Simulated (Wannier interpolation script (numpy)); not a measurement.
# The intrinsic spin Hall effect of Ag

Ag, cubic, space group Im3̄m (No. 229), a = 3.311 Å. The sum runs over 132 × 132 × 132 k-points of a Wannier model, built from a PBE run with spin–orbit coupling in Quantum ESPRESSO on 6 × 6 × 6 points, with Fermi occupations at 300 K. The component σ^z_xy gives the flow along x of spin along z when the field points along y; the unit is (ħ/e) S/cm, and numbers given in ħ/2e are twice as large. In this cubic crystal one number holds for every such set of perpendicular axes, up to the sign.

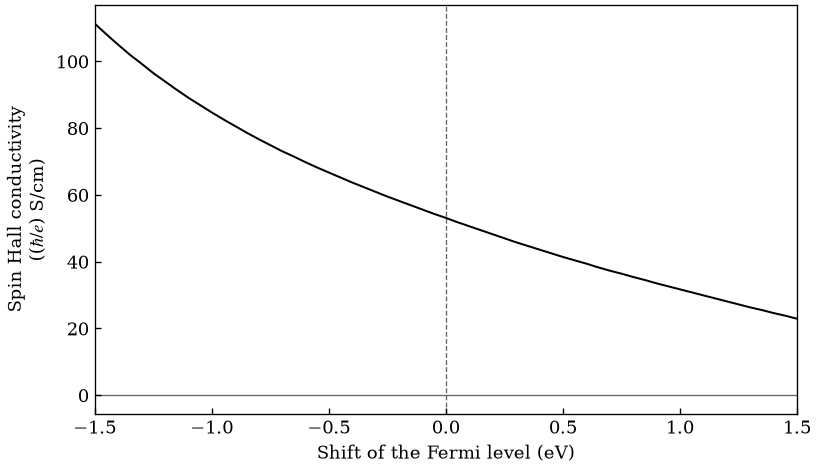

At the Fermi level the spin Hall conductivity is 53 (ħ/e) S/cm. Moving the Fermi level by 0.1 eV either way leaves it at 51 to 56 (ħ/e) S/cm. It keeps its sign over the range shown. The curve lies farthest from zero at −1.50 eV, the edge of the range, with 111 (ħ/e) S/cm. Other potentials or Wannier functions can move such values by a tenth or more. Shifting the Fermi level leaves the bands as they are, which real doping does only roughly. Only the intrinsic part is computed, which comes from the bands of the perfect crystal; scattering at impurities adds to it in experiment. This is not the usual form of Ag, which has the space group Fm3̄m.

Measured cost of this study's runs, whether or not they are used above (PBE, spin-orbit, Ag, 1 atom, cutoff 952.4 eV), on shared hosts:

| program | run | k-mesh | hardware | wall time |
| --- | --- | --- | --- | --- |
| Quantum ESPRESSO's pw.x | SCF | 9×9×9 | 4 MPI ranks of Arm Neoverse V1 | 12 s |
| Quantum ESPRESSO's pw.x | states at fixed density | 6×6×6 | 4 MPI ranks of Arm Neoverse V1 | 67 s |
| Wannier interpolation script | sums over meshes up to 132×132×132 | 6×6×6 | 4 threads of Arm Neoverse V1 | 31 s |

Each time is that of one step. Some steps read the files of earlier runs, which need not all be listed here.
